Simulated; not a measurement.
# GdIn: which moments are parallel?

GdIn, cubic, space group Pm3̄m (No. 221). Collinear spins, LDA+U. Red arrows stand for moments up, blue ones for moments down; the arrows' direction in space is only a way to draw them. Other atoms are drawn small. Thin lines mark a cell that repeats in the calculation.

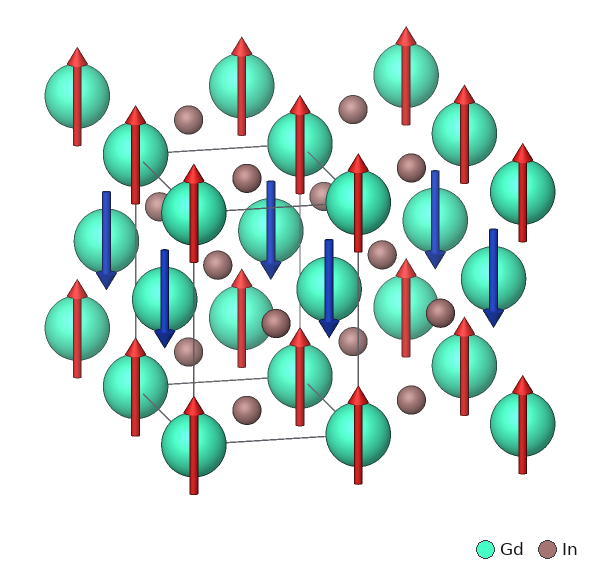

The Gd atoms carry 7.22 μB each, as the program attributes them to the atoms. Counted once each, as many moments point up as down, so the order is antiferromagnetic; the picture shows some atoms more than once. Seen from any one Gd atom, of the 6 Gd at 3.83 Å, 2 are parallel and 4 antiparallel; of the 12 Gd at 5.42 Å, 4 are parallel and 8 antiparallel; all eight Gd at 6.63 Å are parallel. Whether this order is the lowest in energy takes runs of other orders to tell.

Run time: 7.1 s on 4 threads of Arm Neoverse V2, shared host (SCF, LDA+U, spin-polarised, GdIn, 4 atoms, k-mesh 10×5×10, cutoff 420 eV).
